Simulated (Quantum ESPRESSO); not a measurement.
# The (100) face of rock-salt TaN (12-atom slab): surface electronic structure, part 4 of 4

Wanted: the bands by layer, the work function or ionisation potential, and valence spectra of the (100) face of rock-salt TaN (12-atom slab). Spin–orbit coupling is left out of the bands unless a step names it.

Quantum ESPRESSO 7.5; DFT, PBEsol, plane waves, ultrasoft GBRV pseudopotentials, scalar-relativistic.

So far, work function, upper face (eV): step 4 (planar potential and vacuum level) 3.19.

### 6. Bands by layer

The bands are solved at chosen points on the fixed potential, and their plane-wave coefficients give each state's share by layer.

Contents of bands.in:

```
&control
  calculation = 'bands'
  prefix = 'pes'
  outdir = './tmp'
  pseudo_dir = './pp'
  verbosity = 'high'
/
&system
  ibrav = 0
  nat = 12
  ntyp = 3
  ecutwfc = 40.0
  ecutrho = 200.0
  occupations = 'smearing'
  nbnd = 66
  smearing = 'fd'
  degauss = 0.00147
  nspin = 2
  starting_magnetization(2) = -0.046
  starting_magnetization(3) = 0.046
/
&electrons
  conv_thr = 7.2e-08
  mixing_beta = 0.3
  electron_maxstep = 120
  mixing_mode = 'local-TF'
  diago_full_acc = .true.
/
ATOMIC_SPECIES
N 14.0070 n_pbesol_v1.2.uspp.F.UPF
Ta 180.9479 ta_pbesol_v1.uspp.F.UPF
Ta1 180.9479 ta_pbesol_v1.uspp.F.UPF
CELL_PARAMETERS angstrom
 3.081571400 0.000000000 0.000000000
 -3.081571400 3.081571400 0.000000000
 0.000000000 0.000000000 23.895000740
ATOMIC_POSITIONS crystal
N 1.000000000 1.000000000 0.738442950
Ta 1.000000000 0.500000000 0.723554070
N 1.000000000 0.500000000 0.636682740
Ta 1.000000000 1.000000000 0.640500460
N 1.000000000 1.000000000 0.545595310
Ta 1.000000000 0.500000000 0.545595310
N 1.000000000 0.500000000 0.454404690
Ta 1.000000000 1.000000000 0.454404690
N 1.000000000 1.000000000 0.363317240
Ta 1.000000000 0.500000000 0.359499550
Ta1 1.000000000 1.000000000 0.276445920
N 1.000000000 0.500000000 0.261557060
K_POINTS crystal
30
 0.50000000 0.00000000 0.00000000 1
 0.45000000 0.00000000 0.00000000 1
 0.40000000 0.00000000 0.00000000 1
 0.35000000 0.00000000 0.00000000 1
 0.30000000 0.00000000 0.00000000 1
 0.25000000 0.00000000 0.00000000 1
 ! [... 22 more points ...]
 0.07142857 0.07142857 0.00000000 1
 0.03571429 0.03571429 0.00000000 1
```

On the command line:

```
$ OMP_NUM_THREADS=1 mpirun -n 4 pw.x -nk 4 -in bands.in > bands.out
```

The program printed:

```text
[banner, memory and clock lines left out]
Program PWSCF v.7.5 starts

          URL

     Atomic positions and unit cell read from directory:
     ./tmp/pes.save/

     Message from routine setup:
     using ibrav=0 with symmetry is DISCOURAGED, use correct ibrav instead

     G-vector sticks info

     bravais-lattice index     =            0
     lattice parameter (alat)  =       5.8233  a.u.
     unit-cell volume          =    1531.2571 (a.u.)^3
     number of atoms/cell      =           12
     number of atomic types    =            3
     number of electrons       =       108.00
     number of Kohn-Sham states=           66
     kinetic-energy cutoff     =      40.0000  Ry
     charge density cutoff     =     200.0000  Ry
     Exchange-correlation= SLA  PW   PSX  PSC
                           (   1   4  10   8   0   0   0)

     celldm(1)=   5.823326  celldm(2)=   0.000000  celldm(3)=   0.000000
     celldm(4)=   0.000000  celldm(5)=   0.000000  celldm(6)=   0.000000

     crystal axes: (cart. coord. in units of alat)
               a(1) = (   1.000000   0.000000   0.000000 )
               a(2) = (  -1.000000   1.000000   0.000000 )
               a(3) = (   0.000000   0.000000   7.754161 )

     reciprocal axes: (cart. coord. in units 2 pi/alat)
               b(1) = (  1.000000  1.000000 -0.000000 )
               b(2) = (  0.000000  1.000000  0.000000 )
               b(3) = (  0.000000 -0.000000  0.128963 )

     PseudoPot. # 1 for N  read from file:
     ./pp/n_pbesol_v1.2.uspp.F.UPF
     Pseudo is Ultrasoft + core correction, Zval =  5.0
     Generated by new atomic code, or converted to UPF format
     Using radial grid of  729 points,  4 beta functions with:
                l(1) =   0
                l(2) =   0
                l(3) =   1
                l(4) =   1
     Q(r) pseudized with  8 coefficients,  rinner =    0.900   0.900   0.900

     PseudoPot. # 2 for Ta read from file:
     ./pp/ta_pbesol_v1.uspp.F.UPF
     Pseudo is Ultrasoft + core correction, Zval = 13.0
     Generated by new atomic code, or converted to UPF format
     Using radial grid of  921 points,  7 beta functions with:
                l(1) =   0
                l(2) =   0
                l(3) =   1
                l(4) =   1
                l(5) =   2
                l(6) =   2
[...]
Q(r) pseudized with  6 coefficients,  rinner =    1.300   1.300   1.300
                                                       1.300   1.300   1.300
                                                       1.300

     PseudoPot. # 3 for Ta read from file:
     ./pp/ta_pbesol_v1.uspp.F.UPF
     Pseudo is Ultrasoft + core correction, Zval = 13.0
     Generated by new atomic code, or converted to UPF format
     Using radial grid of  921 points,  7 beta functions with:
[...]
l(3) =   1
                l(4) =   1
                l(5) =   2
                l(6) =   2
                l(7) =   3
     Q(r) pseudized with  6 coefficients,  rinner =    1.300   1.300   1.300
                                                       1.300   1.300   1.300
                                                       1.300

     atomic species   valence    mass     pseudopotential
     N                 5.00    14.00700     N ( 1.00)
     Ta               13.00   180.94790     Ta( 1.00)
     Ta1              13.00   180.94790     Ta( 1.00)

     Starting magnetic structure
     atomic species   magnetization
     N               0.000
     Ta             -0.046
     Ta1             0.046

      8 Sym. Ops. (no inversion) found

                                    s                        frac. trans.

      isym =  1     identity

 cryst.   s( 1) = (     1          0          0      )
                  (     0          1          0      )
                  (     0          0          1      )

 cart.    s( 1) = (  1.0000000  0.0000000  0.0000000 )
                  (  0.0000000  1.0000000  0.0000000 )
                  (  0.0000000  0.0000000  1.0000000 )

      isym =  2     180 deg rotation - cart. axis [0,0,1]

 cryst.   s( 2) = (    -1          0          0      )
                  (     0         -1          0      )
                  (     0          0          1      )

 cart.    s( 2) = ( -1.0000000  0.0000000  0.0000000 )
                  (  0.0000000 -1.0000000  0.0000000 )
                  (  0.0000000  0.0000000  1.0000000 )

      isym =  3      90 deg rotation - cart. axis [0,0,-1]

 cryst.   s( 3) = (    -1         -1          0      )
                  (     2          1          0      )
                  (     0          0          1      )

 cart.    s( 3) = (  0.0000000  1.0000000  0.0000000 )
[...]
isym =  4      90 deg rotation - cart. axis [0,0,1]

 cryst.   s( 4) = (     1          1          0      )
[...]
cart.    s( 4) = (  0.0000000 -1.0000000  0.0000000 )
[...]
isym =  5     inv. 180 deg rotation - cart. axis [0,1,0]

 cryst.   s( 5) = (     1          0          0      )
[...]
cart.    s( 5) = (  1.0000000  0.0000000  0.0000000 )
[...]
isym =  6     inv. 180 deg rotation - cart. axis [1,0,0]

 cryst.   s( 6) = (    -1          0          0      )
[...]
cart.    s( 6) = ( -1.0000000  0.0000000  0.0000000 )
[...]
k(    4) = (   0.3500000   0.3500000   0.0000000), wk =   0.0333333
        k(    5) = (   0.3000000   0.3000000   0.0000000), wk =   0.0333333
        k(    6) = (   0.2500000   0.2500000   0.0000000), wk =   0.0333333
        k(    7) = (   0.2000000   0.2000000   0.0000000), wk =   0.0333333
        k(    8) = (   0.1500000   0.1500000   0.0000000), wk =   0.0333333
        k(    9) = (   0.1000000   0.1000000   0.0000000), wk =   0.0333333
        k(   10) = (   0.0500000   0.0500000   0.0000000), wk =   0.0333333
[...]
cryst. coord.
[...]
k(   26) = (   0.1785714   0.1785714   0.0000000), wk =   0.0333333
        k(   27) = (   0.1428571   0.1428571   0.0000000), wk =   0.0333333
        k(   28) = (   0.1071429   0.1071429   0.0000000), wk =   0.0333333
        k(   29) = (   0.0714286   0.0714286   0.0000000), wk =   0.0333333
        k(   30) = (   0.0357143   0.0357143   0.0000000), wk =   0.0333333

     Dense  grid:    73179 G-vectors     FFT dimensions: (  27,  40, 216)

     Smooth grid:    52433 G-vectors     FFT dimensions: (  24,  36, 192)

     Dynamical RAM for                 wfc:       6.59 MB

     Dynamical RAM for     wfc (w. buffer):       6.59 MB

     Dynamical RAM for           str. fact:       3.35 MB

     Dynamical RAM for           local pot:       0.00 MB

     Dynamical RAM for          nlocal pot:      19.76 MB

     Dynamical RAM for                qrad:       6.36 MB

     Dynamical RAM for          rho,v,vnew:      17.38 MB

     Dynamical RAM for           G-vectors:       4.59 MB

     Dynamical RAM for          h,s,v(r/c):       0.80 MB

     Dynamical RAM for          <psi|beta>:       0.20 MB

     Dynamical RAM for                 psi:      13.18 MB

     Dynamical RAM for                hpsi:      13.18 MB

     Dynamical RAM for                spsi:      13.18 MB

     Dynamical RAM for      wfcinit/wfcrot:      13.28 MB

     Dynamical RAM for           addusdens:     101.89 MB

     Generating pointlists ...
     new r_m :   0.2779 (alat units)  1.6181 (a.u.) for type    1
     new r_m :   0.2779 (alat units)  1.6181 (a.u.) for type    2
     new r_m :   0.2779 (alat units)  1.6181 (a.u.) for type    3

     The potential is recalculated from file :
     ./tmp/pes.save/charge-density

     negative rho (up, down):  2.912E-01 2.912E-01
     Starting wfcs are  102 randomized atomic wfcs

     Band Structure Calculation
     Davidson diagonalization with overlap

     Computing kpt #:     1  of    15 on this pool

     Computing kpt #:     2  of    15 on this pool
     c_bands:  2 eigenvalues not converged

     Computing kpt #:     3  of    15 on this pool

     Computing kpt #:     4  of    15 on this pool

     Computing kpt #:     5  of    15 on this pool

     Computing kpt #:     6  of    15 on this pool

     Computing kpt #:     7  of    15 on this pool

     Computing kpt #:     8  of    15 on this pool

     Computing kpt #:     9  of    15 on this pool
     c_bands:  1 eigenvalues not converged

     Computing kpt #:    10  of    15 on this pool

     Computing kpt #:    11  of    15 on this pool

     Computing kpt #:    12  of    15 on this pool

     Computing kpt #:    13  of    15 on this pool

     Computing kpt #:    14  of    15 on this pool
     c_bands:  1 eigenvalues not converged

     Computing kpt #:    15  of    15 on this pool

     ethr =  6.67E-11,  avg # of iterations = 67.3

     End of band structure calculation

 ------ SPIN UP ------------

          k = 0.5000 0.5000 0.0000 (  6600 PWs)   bands (ev):

   -58.7739 -58.7738 -58.5916 -58.5916 -58.4864 -58.4861 -25.7694 -25.7694
   -25.6147 -25.6147 -25.5404 -25.5404 -25.4556 -25.4556 -25.4050 -25.4050
   -25.2342 -25.2342 -25.1595 -25.1595 -25.1533 -25.1533 -25.0114 -25.0111
    -6.9760  -6.9760  -6.5713  -6.5712  -5.3129  -5.3128   3.5027   3.5027
     3.7198   3.7198   3.8518   3.8518   3.9470   3.9470   4.8909   4.8910
     4.8998   4.8998   5.4015   5.4015   5.5765   5.5765   5.6914   5.6914
     6.6782   6.6783   7.2408   7.2408   9.2560   9.2560  11.8265  11.8265
    12.6610  12.6610  13.7782  13.7783  13.8101  13.8101  14.3638  14.3638
    14.3778  14.3778

          k = 0.4500 0.4500 0.0000 (  6614 PWs)   bands (ev):

   -58.7754 -58.7744 -58.5926 -58.5926 -58.4875 -58.4871 -25.7600 -25.7586
   -25.6190 -25.6037 -25.5516 -25.5298 -25.4686 -25.4465 -25.4010 -25.3831
[...]
14.3151  14.3448

          k = 0.4000 0.4000 0.0000 (  6590 PWs)   bands (ev):

[...]
13.9755  14.0716

          k = 0.3500 0.3500 0.0000 (  6570 PWs)   bands (ev):

[...]
13.6765  13.7497

          k = 0.3000 0.3000 0.0000 (  6580 PWs)   bands (ev):

[...]
13.3634  13.3636

          k = 0.2500 0.2500 0.0000 (  6540 PWs)   bands (ev):

[...]
12.8071  12.8148

          k = 0.2000 0.2000 0.0000 (  6546 PWs)   bands (ev):

[...]
12.3708  12.6699

          k = 0.1500 0.1500 0.0000 (  6510 PWs)   bands (ev):

[...]
12.4878  12.7405

          k = 0.1000 0.1000 0.0000 (  6481 PWs)   bands (ev):

[...]
12.1734  13.0266

          k = 0.0500 0.0500 0.0000 (  6499 PWs)   bands (ev):

[...]
11.7480  12.3210

[...]
------ SPIN DOWN ----------

[...]
k = 0.1786 0.3571 0.0000 (  6557 PWs)   bands (ev):

[...]
12.9748  13.0601

          k = 0.1429 0.2857 0.0000 (  6535 PWs)   bands (ev):

[...]
12.8361  12.8538

          k = 0.1071 0.2143 0.0000 (  6525 PWs)   bands (ev):

[...]
12.7677  12.8640

          k = 0.0714 0.1429 0.0000 (  6509 PWs)   bands (ev):

[...]
12.3894  13.0592

          k = 0.0357 0.0714 0.0000 (  6500 PWs)   bands (ev):

[...]
-8.0051  -7.5224  -6.9961  -6.8565  -5.8887  -5.8731   2.4252   2.9931
     3.3417   4.5408   4.7743   4.8656   5.1234   5.2511   5.3576   5.4065
     5.5052   5.7098   5.7800   5.9441   6.0562   6.2302   6.6332   6.8661
     6.8776   7.1298   7.3650   7.8730   8.5835   8.7838   8.8395   9.0597
     9.7305   9.8584  10.5766  11.1267  11.3084  11.3419  11.6010  11.7835
    11.8250  12.3905

     XML data file, pseudopotentials, collected wavefunctions

                                        0.00s GPU  (    1184 calls)

[... further rows ...]
```

The job ended after 2.6 min (4 MPI ranks of Arm Neoverse V2, shared host; 11 min of CPU time).

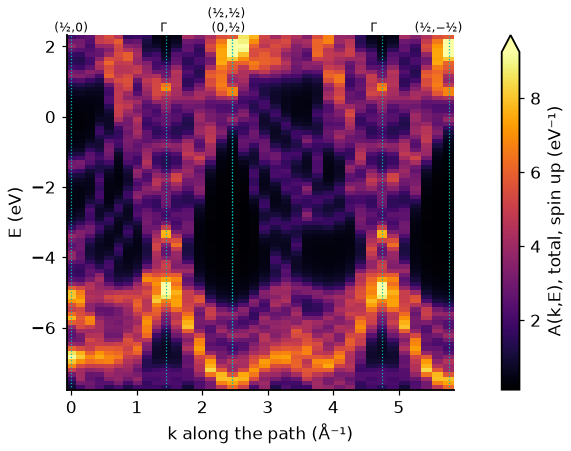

A(k,E), total, spin up over k along the path and E. Zero: Fermi level.

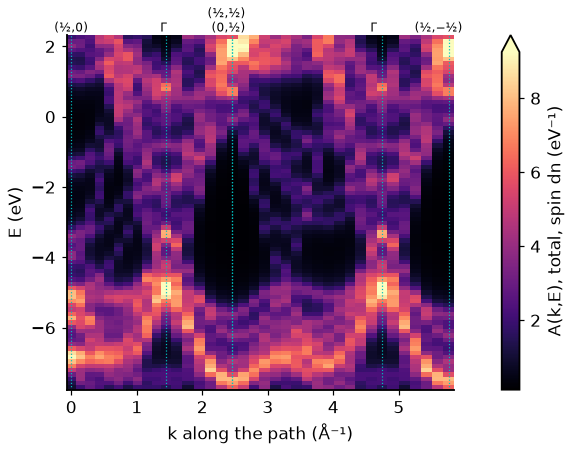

A(k,E), total, spin dn over k along the path and E. Zero: Fermi level.

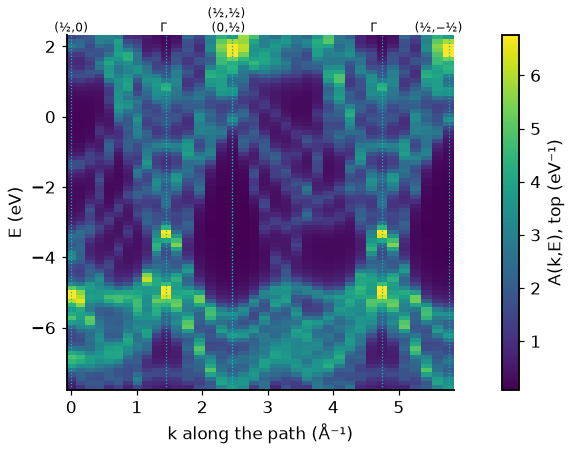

A(k,E), top over k along the path and E. Zero: Fermi level.

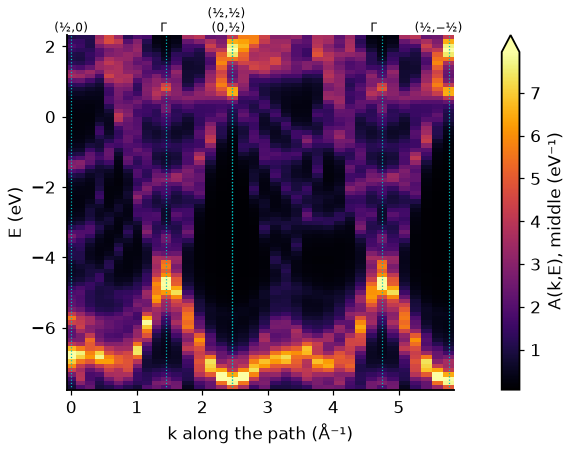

A(k,E), middle over k along the path and E. Zero: Fermi level.

Peaks of A(k,E) at the labelled points: for each region the eleven nearest the zero at most, each over 6 % of that point's highest, and the highest may be left out; weight and spread sum the levels within three half widths or 0.3 eV, so near peaks share levels. Peaks of the spectral function, the first 40 of 108 rows:

```csv
point,weight on,E (eV),A (1/eV),weight near the peak,rms spread of levels (eV)
"(½,0)",total,-6.8,18.42,16,0.167
"(½,0)",total,-5.74,15.43,12,0.239
"(½,0)",total,-5.06,16.42,12,0.119
"(½,0)",total,-3.96,8.034,8,0.281
"(½,0)",total,-3.4,7.641,8,0.281
"(½,0)",total,-1.38,6.687,4,0
"(½,0)",total,1.2,7.023,4,0
"(½,0)",total,2.02,7.337,4,0
"(½,0)",top,-6.86,4.909,4.081,0.153
"(½,0)",top,-5.72,4.929,4.161,0.249
"(½,0)",top,-5.06,7.254,5.41,0.117
"(½,0)",top,-3.96,3.459,3.048,0.277
"(½,0)",top,-3.4,2.513,3.048,0.277
"(½,0)",top,-1.38,1.774,1.046,0
"(½,0)",top,1.2,1.688,0.913,0
"(½,0)",top,2.02,2.767,1.56,0
"(½,0)",middle,-6.74,9.095,7.838,0.173
"(½,0)",middle,-5.74,5.589,3.678,0.183
"(½,0)",middle,-3.94,1.126,1.904,0.229
"(½,0)",middle,-3.4,2.615,1.904,0.229
"(½,0)",middle,-1.38,3.139,1.908,0
"(½,0)",middle,1.2,3.647,2.175,0
"(½,0)",middle,2.02,1.803,0.88,0
Γ,total,-7.52,4.582,4,0.152
Γ,total,-7.28,4.653,4,0.152
Γ,total,-4.92,21.79,22,0.261
Γ,total,-4.22,10.41,10,0.247
Γ,total,-3.34,16.41,10,0.052
Γ,total,-2.46,6.02,4,0.153
Γ,total,-2.18,6.339,8,0.303
Γ,total,-1.78,8.12,6,0.195
Γ,total,-0.8,7.635,4,0
Γ,total,-0.14,5.633,6,0.255
Γ,total,0.82,14.36,12,0.257
Γ,top,-7.26,1.6,1.04,0.118
Γ,top,-4.98,7.512,6.927,0.237
Γ,top,-3.32,7.192,4.377,0.038
Γ,top,-2.46,2.536,1.659,0.152
Γ,top,-2.2,2.34,2.872,0.313
Γ,top,-1.78,2.605,1.923,0.199
```

States with weight above 0.08 nearest the zero at (½,0) of the zone, within the window kept, -7.9 to 2.3 eV (levels that the program groups as degenerate share a row):

```csv
E (eV),"weight, total","weight, top","weight, middle",spin
-3.96,2.00,0.90,0.20,down
-3.96,2.00,0.90,0.20,up
-3.39,2.00,0.62,0.75,down
-3.39,2.00,0.62,0.75,up
-1.38,2.00,0.52,0.95,down
-1.38,2.00,0.52,0.95,up
1.19,2.00,0.46,1.09,down
1.19,2.00,0.46,1.09,up
2.03,2.00,0.78,0.44,down
2.03,2.00,0.78,0.44,up
```

States with weight above 0.08 nearest the zero at (0,½) of the zone, within the window kept, -7.9 to 2.3 eV (levels that the program groups as degenerate share a row):

```csv
E (eV),"weight, total","weight, top","weight, middle",spin
-0.08,2.00,0.93,0.14,down
-0.08,2.00,0.93,0.14,up
0.70,2.00,0.44,1.13,down
0.70,2.00,0.44,1.13,up
0.73,2.00,0.52,0.97,down
0.73,2.00,0.52,0.97,up
1.32,2.00,0.92,0.15,down
1.32,2.00,0.92,0.15,up
1.71,2.00,0.62,0.76,down
1.71,2.00,0.62,0.76,up
```

States with weight above 0.08 nearest the zero at (½,½) of the zone, within the window kept, -7.9 to 2.3 eV (levels that the program groups as degenerate share a row):

```csv
E (eV),"weight, total","weight, top","weight, middle",spin
-0.08,2.00,0.93,0.14,down
-0.08,2.00,0.93,0.14,up
0.70,2.00,0.44,1.13,down
0.70,2.00,0.44,1.13,up
0.73,2.00,0.52,0.97,down
0.73,2.00,0.52,0.97,up
1.32,2.00,0.92,0.15,down
1.32,2.00,0.92,0.15,up
1.71,2.00,0.62,0.76,down
1.71,2.00,0.62,0.76,up
```

### 7. Results

```yaml
work_function: 3.19 eV
ta_5d_centre_of_the_filled_part_above_minus_10_ev_from_the_plotted_curve_layer_3: -4.70 eV
ta_5d_centre_of_the_filled_part_above_minus_10_ev_from_the_plotted_curve_middle: -4.70 eV
ta_5d_centre_of_the_filled_part_above_minus_10_ev_from_the_plotted_curve_layer_1: -4.24 eV
```

What this shows: The Fermi level of the (100) face of rock-salt TaN (12-atom slab) lies 3.19 eV below the vacuum. Only the strongest levels a point were stored, too few to count surface states. At 21.2 eV the valence spectrum has its highest listed peaks within 10.8 eV at 0.8 eV (Ta 5d) and 6.9 eV (N 2p). At 1486.7 eV the valence spectrum has its highest listed peaks within 13 eV at 0.8 eV (Ta 5d) and 6.9 eV (Ta 5d). The shell named is the one with most of the intensity, cross sections included, not always the one with most states there. Spin–orbit coupling is left out, which matters for the heavy atoms here. The slab's own atoms span 11.4 Å, so bulk bands appear as a few quantum-well levels, and states of the two faces can mix.

[Logs are printed without paths, hosts, clocks, repeated set-up lines and the standing remarks that a program may print on its own settings, such as how far it seeks lower states.]

[Hosts, paths, dates, database ids (printed as entryN), source tags and the programs' standing remarks are cut or masked in the printed files.]

[Maps of the electrostatic potential energy from the unnamed code leave out the sawtooth potential of an applied field or a dipole correction, so their vacuum need not be flat; work functions include it.]
